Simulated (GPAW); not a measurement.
## CuSiO3: which magnetic order is lowest

Does CuSiO3 prefer parallel or opposed moments, or none?

Main program and level: GPAW 26.7.0; PBE with U = 6 eV on Cu d; plane waves with GPAW's PAW setups, scalar-relativistic.

## (1) The starting structure

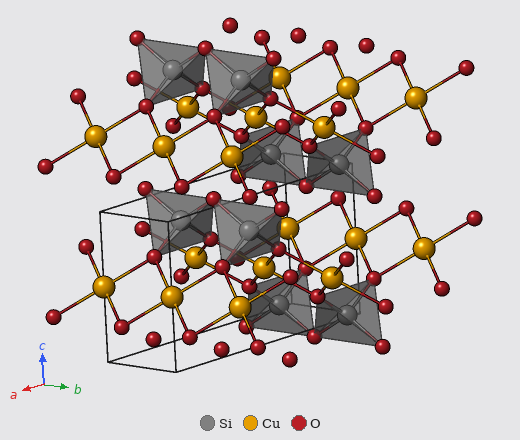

Start, viewed from a free direction; silicon grey, copper orange, oxygen red. 1×2×2 cells are drawn. Bonds to atoms that aren't drawn are left out. Some periodic images of atoms are drawn too.

Coordinates:

```cif
data_structure
_symmetry_space_group_name_H-M 'Pmma'
_symmetry_Int_Tables_number 51
_cell_length_a 8.9581
_cell_length_b 2.8603
_cell_length_c 4.9182
_cell_angle_alpha 90.000
_cell_angle_beta 90.000
_cell_angle_gamma 90.000
_cell_volume 126.02
loop_
_atom_site_label
_atom_site_type_symbol
_atom_site_symmetry_multiplicity
_atom_site_Wyckoff_symbol
_atom_site_fract_x
_atom_site_fract_y
_atom_site_fract_z
_atom_site_occupancy
Si1 Si 2 f 0.75000 0.50000 0.87786 1
Cu1 Cu 2 c 0.50000 0.00000 0.50000 1
O1 O 4 j 0.59725 0.50000 0.69566 1
O2 O 2 e 0.25000 0.00000 0.94523 1
```

The cell comes from a database of computed structures and need not be the stable phase.

## (2) Order 1, typed as ferro ++

The parallel start comes first: it fits the smallest cell, keeps the most symmetry and shows whether parallel moments form. A Hubbard term is added for the open shell, at a value in common use.

The input, order1.py:

```python
import json
import numpy as np
from ase import Atoms
from ase.parallel import paropen, parprint
from gpaw import GPAW

atoms = Atoms(['Si', 'Si', 'Cu', 'Cu', 'O', 'O', 'O', 'O', 'O', 'O'],
    cell=[[8.958139, 0.0, 0.0],
         [0.0, 2.860253, 0.0],
         [0.0, 0.0, 4.918236]],
    scaled_positions=[[0.75, 0.5, 0.877859],
         [0.25, 0.5, 0.122141],
         [0.5, 0.0, 0.5],
         [0.0, 0.0, 0.5],
         [0.597254, 0.5, 0.695657],
         [0.402746, 0.5, 0.304343],
         [0.902746, 0.5, 0.695657],
         [0.097254, 0.5, 0.304343],
         [0.25, 0.0, 0.945232],
         [0.75, 0.0, 0.054768]],
    pbc=True,
    magmoms=[0.0, 0.0, 1.0, 1.0, 0.0, 0.0, 0.0, 0.0, 0.0, 0.0])
atoms.calc = GPAW(mode={'name': 'pw', 'ecut': 700},
    xc='PBE',
    kpts={'size': (4, 8, 6), 'gamma': True},
    occupations={'name': 'fermi-dirac', 'width': 0.05},
    convergence={'density': 1e-05, 'energy': 1e-05},
    maxiter=200,
    setups={'Cu': ':d,6.0'},
    symmetry={'tolerance': 1e-4},
    txt='order1.txt')
e = atoms.get_potential_energy(force_consistent=True)
res = {'free_energy': e, 'energy_sigma0': atoms.get_potential_energy(), 'fermi_energy': atoms.calc.get_fermi_level()}
res['moments'] = atoms.get_magnetic_moments().tolist()
res['total'] = atoms.get_magnetic_moment()
parprint('site moments (muB):', np.round(res['moments'], 3))
parprint(f"total moment: {res['total']:.3f} muB")
parprint(f'free energy: {e:.6f} eV')
atoms.calc.write('order1.gpw')
with paropen('results.json', 'w') as f:
    json.dump(res, f)
```

On the command line:

```sh
$ OMP_NUM_THREADS=1 mpirun -n 4 gpaw python order1.py > order1.log
```

Numbers of over 12 decimals in the logs are rounded to 6 here.

What it wrote:

```text
site moments (muB): [0.013 0.013 0.786 0.786 0.069 0.069 0.069 0.069 0.009 0.009]
total moment: 2.000 muB
free energy: -67.823158 eV

--- order1.txt ---
Input parameters:
  mode=PW(ecut=700),
  convergence={'density': 1e-05, 'energy': 1e-05},
  kpts=MonkhorstPack(size=(4, 8, 6), gamma=True),
  maxiter=200,
  occupations=Occupations(name='fermi-dirac', width=0.05),
  setups={'Cu': ':d,6.0'},
  symmetry=Symmetry(tolerance=0.0001),
  xc=XC(name='PBE')

Diagonalizing LCAO Hamiltonian
Converting LCAO to pw mode
   .---------------------.
  /|                     |
 * |  O            Si    |
 | |           O      O  |
 | |                     |
 Cu|O      OCu           |
 | .---Si----------------.
 |/                     /
 *---------------O-----*

Atoms  # Å, Bohr magnetons
|   | symbol |        x |        y |        z |    initial magnetic moments |
|---|--------|----------|----------|----------|-----------------------------|
| 0 |     Si | 6.718604 | 1.430127 | 4.317518 | ( 0.0000,  0.0000,  0.0000) |
| 1 |     Si | 2.239535 | 1.430127 | 0.600718 | ( 0.0000,  0.0000,  0.0000) |
| 2 |     Cu | 4.479069 | 0.000000 | 2.459118 | ( 0.0000,  0.0000,  1.0000) |
| 3 |     Cu | 0.000000 | 0.000000 | 2.459118 | ( 0.0000,  0.0000,  1.0000) |
| 4 |      O | 5.350284 | 1.430127 | 3.421405 | ( 0.0000,  0.0000,  0.0000) |
| 5 |      O | 3.607855 | 1.430127 | 1.496831 | ( 0.0000,  0.0000,  0.0000) |
| 6 |      O | 8.086924 | 1.430127 | 3.421405 | ( 0.0000,  0.0000,  0.0000) |
| 7 |      O | 0.871215 | 1.430127 | 1.496831 | ( 0.0000,  0.0000,  0.0000) |
| 8 |      O | 2.239535 | 0.000000 | 4.648874 | ( 0.0000,  0.0000,  0.0000) |
| 9 |      O | 6.718604 | 0.000000 | 0.269362 | ( 0.0000,  0.0000,  0.0000) |

Unit cell  # Å
| periodic |        x |        y |        z |  lengths |    angles |
|----------|----------|----------|----------|----------|-----------|
|      yes | 8.958139 | 0.000000 | 0.000000 | 8.958139 | 90.000000 |
|      yes | 0.000000 | 2.860253 | 0.000000 | 2.860253 | 90.000000 |
|      yes | 0.000000 | 0.000000 | 4.918236 | 4.918236 | 90.000000 |

Number of symmetries: 4

BZ-sampling:
  Number of BZ points: 192
  Number of IBZ points: 70

  Monkhorst-Pack size: [4, 8, 6]
  Monkhorst-Pack shift: [0.125, 0.0625, 0.083333]

K-points  # in reciprocal-cell coordinates
|     |                                coordinates |     weight |
|-----|--------------------------------------------|------------|
|   0 | (  0.00000000,   0.00000000,   0.00000000) | 0.00520833 |
|   1 | (  0.00000000,   0.00000000,   0.16666667) | 0.01041667 |
|   2 | (  0.00000000,   0.00000000,   0.33333333) | 0.01041667 |
|   3 | (  0.00000000,   0.00000000,   0.50000000) | 0.00520833 |
|   4 | (  0.00000000,   0.12500000,   0.00000000) | 0.01041667 |
|   5 | (  0.00000000,   0.12500000,   0.16666667) | 0.02083333 |
|   6 | (  0.00000000,   0.12500000,   0.33333333) | 0.02083333 |
|   7 | (  0.00000000,   0.12500000,   0.50000000) | 0.01041667 |
|   8 | (  0.00000000,   0.25000000,   0.00000000) | 0.01041667 |
|   9 | (  0.00000000,   0.25000000,   0.16666667) | 0.02083333 |
| ... |                                            |            |
|  69 | (  0.50000000,   0.50000000,   0.50000000) | 0.00520833 |

Plane wave coefficients: 5338
Cutoff: 700.0 eV

Spin-components: 2 (collinear spins)
Bands:           45
Projectors:      52
Spin-degeneracy: 1
Datatype:        complex128

Parallelization:
  kpt:    4
  domain: 1
  band:   1

Density:
  Valence electrons: 66.0
  Components: 2
  Grid points: [56 18 32]
  Charge: 0.0  # |e|

Potential:
  Grid points: [56 18 32]

species:
  Si:
    name:    Silicon
    Z:       14.0
    valence: 4
    core:    10
    charge:  0.0  # [|e|]
    compensation charges:
      type: gauss
      rc: 0.33  # [Å]
      lmax: 2
    cutoffs:
      filter: 1.86  # [Å]
      core: 2.06  # [Å]
    projectors
    | kind |    occ | energy [eV] | rcut [Å] |
    |------|--------|-------------|----------|
    |   3s |  2.000 |     -10.812 |    1.058 |
    |   3p |  2.000 |      -4.081 |    1.058 |
    |    s |        |      16.399 |    1.058 |
    |    p |        |      23.130 |    1.058 |
    |    d |        |       0.000 |    1.058 |

    Using partial waves for Si as LCAO basis

  Cu:
    name:    Copper
    Z:       29.0
    valence: 11
    core:    18
    charge:  0.0  # [|e|]
    Hubbard: {U: 6.0,  # eV
              l: 2,
              scale: True}
    compensation charges:
      type: gauss
      rc: 0.33  # [Å]
      lmax: 2
    cutoffs:
      filter: 2.06  # [Å]
      core: 2.43  # [Å]
    projectors
    | kind |    occ | energy [eV] | rcut [Å] |
    |------|--------|-------------|----------|
    |   4s |  1.000 |      -4.609 |    1.164 |
    |   4p |  0.000 |      -0.698 |    1.164 |
    |   3d | 10.000 |      -5.039 |    1.058 |
    |    s |        |      22.603 |    1.164 |
    |    p |        |      26.513 |    1.164 |
    |    d |        |      22.172 |    1.058 |

    Using partial waves for Cu as LCAO basis

  O:
    name:    Oxygen
    Z:       8.0
    valence: 6
    core:    2
    charge:  0.0  # [|e|]
    compensation charges:
      type: gauss
      rc: 0.21  # [Å]
      lmax: 2
    cutoffs:
      filter: 1.17  # [Å]
      core: 0.83  # [Å]
    projectors
    | kind |    occ | energy [eV] | rcut [Å] |
    |------|--------|-------------|----------|
    |   2s |  2.000 |     -23.961 |    0.688 |
    |   2p |  4.000 |      -9.029 |    0.598 |
    |    s |        |       3.251 |    0.688 |
    |    p |        |      18.182 |    0.598 |
    |    d |        |       0.000 |    0.619 |

    Using partial waves for O as LCAO basis

Reference energy: -118060.705990  # eV

eigensolver:
  PPCG
  Converge bands: occupied
  niter=2

density mixing:
  MSR1-Mixer
  Pratt-step length: 0.05
  Maximum mixing coefficient: 0.75
  Old densities: 10
  SVD Regularization: 0.005
  Good broyden scale: 1.0
  Trust region scale: 1.0
  Backstep threshold: 4.0
  History deletion threshold: 6.0
  Fourier metric: weight=20.0, sigma=0.015

occupation numbers:
  Fermi-Dirac:
    width: 0.0500  # eV

poisson solver:
  ecut: 5600.0  # eV

xc functional:
  name: PBE with 2 nearest neighbor stencil

convergence criteria:
- Maximum integral of absolute [dens]ity change: 1e-05 electrons / valence electron
- Maximum [total energy] change in last 3 cyles: 1e-05 eV / valence electron
- Maximum integral of absolute [eigenst]ate change: 4e-08 eV^2 / valence electron
maximum number of iterations: 200

SCF iterations
|iter     |      energy | eigst |  dens |  magmom |
|---------|-------------|-------|-------|---------|
|iter:   1|       0s |  -73.885337 | +0.42 |       |  +1.9734|
|iter:   2|      15s |  -71.442104 | -1.40 | -0.73 |  +1.9068|
|iter:   3|      30s |  -66.921686 | -0.34 | -0.77 |  +2.0043|
|iter:   4|      45s |  -67.445417 | -1.83 | -1.22 |  +2.0453|
|iter:   5|      60s |  -67.810192 | -2.08 | -1.45 |  +2.0547|
|iter:   6|      75s |  -67.820745 | -2.94 | -2.12 |  +2.0380|
|iter:   7|      90s |  -67.822861 | -4.22 | -2.49 |  +2.0107|
|iter:   8|     104s |  -67.823090 | -4.98 | -2.89 |  +2.0020|
|iter:   9|     119s |  -67.823137c| -5.17 | -3.31 |  +1.9995|
|iter:  10|     134s |  -67.823145c| -6.45 | -3.76 |  +1.9997|
|iter:  11|     149s |  -67.823151c| -7.04 | -4.10 |  +2.0000|
|iter:  12|     164s |  -67.823153c| -7.49c| -4.43 |  +2.0000|
|iter:  13|     179s |  -67.823155c| -7.79c| -4.65 |  +2.0000|
|iter:  14|     194s |  -67.823158c| -7.63c| -4.76 |  +2.0000|
|iter:  15|     209s |  -67.823158c| -8.07c| -4.95 |  +2.0000|
|iter:  16|     216s |  -67.823158c| -7.96c| -5.21c|  +2.0000|

Converged in 16 steps
Energy contributions relative to reference atoms: (reference = -118060.705990)

Energy contributions:
  Kinetic:          78.621536
  Coulomb:         -77.181889
  Zero:              1.207057
  External:          0.000000
  Xc:              -70.469862
  Entropy:          -0.000000
  Spinorbit:         0.000000
  ----------------------------
  Free energy:     -67.823158
  Extrapolated:    -67.823158

dipole moment: (-19.320320, -28.350480, -0.000005)  # |e|*Ang

Total magnetic moment: (0.000000, 0.000000, 2.000004)

Local magnetic moments
|        x |        y |        z |
|----------|----------|----------|
| 0.000000 | 0.000000 | 0.012687 |  # Si   0
| 0.000000 | 0.000000 | 0.012687 |  # Si   1
| 0.000000 | 0.000000 | 0.786216 |  # Cu   2
| 0.000000 | 0.000000 | 0.786217 |  # Cu   3
| 0.000000 | 0.000000 | 0.068676 |  # O    4
| 0.000000 | 0.000000 | 0.068676 |  # O    5
| 0.000000 | 0.000000 | 0.068676 |  # O    6
| 0.000000 | 0.000000 | 0.068676 |  # O    7
| 0.000000 | 0.000000 | 0.008579 |  # O    8
| 0.000000 | 0.000000 | 0.008579 |  # O    9

Fermi level: 3.862
Eigenvalues  # (at kpt = [0.000, 0.000, 0.000])
| band index |      eig [eV] | occ [0-1] |      eig [eV] | occ [0-1] |
|------------|---------------|-----------|---------------|-----------|
|          0 |       -17.088 |     1.000 |       -17.032 |     1.000 |
|        ... |               |           |               |           |
|         25 |         0.539 |     1.000 |         0.628 |     1.000 |
|         26 |         0.572 |     1.000 |         0.757 |     1.000 |
|         27 |         0.680 |     1.000 |         0.807 |     1.000 |
|         28 |         0.983 |     1.000 |         1.160 |     1.000 |
|         29 |         1.084 |     1.000 |         1.200 |     1.000 |
|         30 |         1.118 |     1.000 |         1.350 |     1.000 |
|         31 |         2.053 |     1.000 |         2.197 |     1.000 |
|         32 |         2.562 |     1.000 |         6.111 |     0.000 |
|         33 |         2.800 |     1.000 |         6.306 |     0.000 |
|         34 |         6.371 |     0.000 |         6.434 |     0.000 |
|         35 |         8.068 |     0.000 |         8.082 |     0.000 |
|         36 |         9.437 |     0.000 |         9.528 |     0.000 |
|         37 |         9.720 |     0.000 |         9.765 |     0.000 |
|         38 |         9.813 |     0.000 |         9.865 |     0.000 |
|         39 |        11.144 |     0.000 |        11.140 |     0.000 |
|         40 |        11.378 |     0.000 |        11.392 |     0.000 |
|        ... |               |           |               |           |
|         44 |        15.644 |     0.000 |        15.722 |     0.000 |

Gap: 2.876 eV
Transition (v -> c):
  (s=0, k=0, n=33, [0.00, 0.00, 0.00]) -> (s=1, k=11, n=32, [0.00, 0.25, 0.50])
Direct/indirect transitions are different
Direct gap: 3.278 eV
Transition at: (s=0->1, k=7, n=33, [0.00, 0.12, 0.50])
```

Elapsed: 4 min, on 4 MPI ranks of Arm Neoverse V1, shared host; peak memory 1.6 GiB.

Spin moment in the augmentation sphere by atom:

| atom | spin moment in the augmentation sphere (μB) |
| --- | --- |
| Si1 | 0.013 |
| Si2 | 0.013 |
| Cu3 | 0.786 |
| Cu4 | 0.786 |
| O5 | 0.069 |
| O6 | 0.069 |
| O7 | 0.069 |
| O8 | 0.069 |
| O9 | 0.009 |
| O10 | 0.009 |

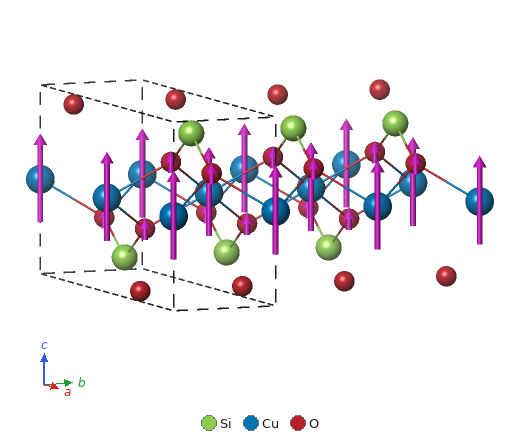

Spin moment in the augmentation sphere as arrows, the longest 0.786 μB. Up and down stand for the sign. Arrows give size and sign along the axis of quantisation, drawn up and down the page. Each arrow also spans its atom, so small moments look longer than they are. Bonds to atoms that aren't drawn are left out. 1×3×1 cells are drawn. Some periodic images of atoms are drawn too.

This step gave:

```
magnetization : 2.000 μB
final state   : ferromagnetic
```

After 16 cycles the largest moment stands at 0.786 μB.

[end of part 1 of 2]

[Logs and program files are shortened in this print: banners, set-up blocks, solver, clock and traceback lines can be left out without a mark of their own.]

[Logs are printed without paths, hosts, clocks, repeated set-up lines and the standing remarks that a program may print on its own settings, such as how far it seeks lower states.]

[Hosts, paths, dates, database ids (printed as entryN), source tags and the programs' standing remarks are cut or masked in the printed files.]

[Where a cell is said to come from a database of computed structures, the database is the Materials Project.]
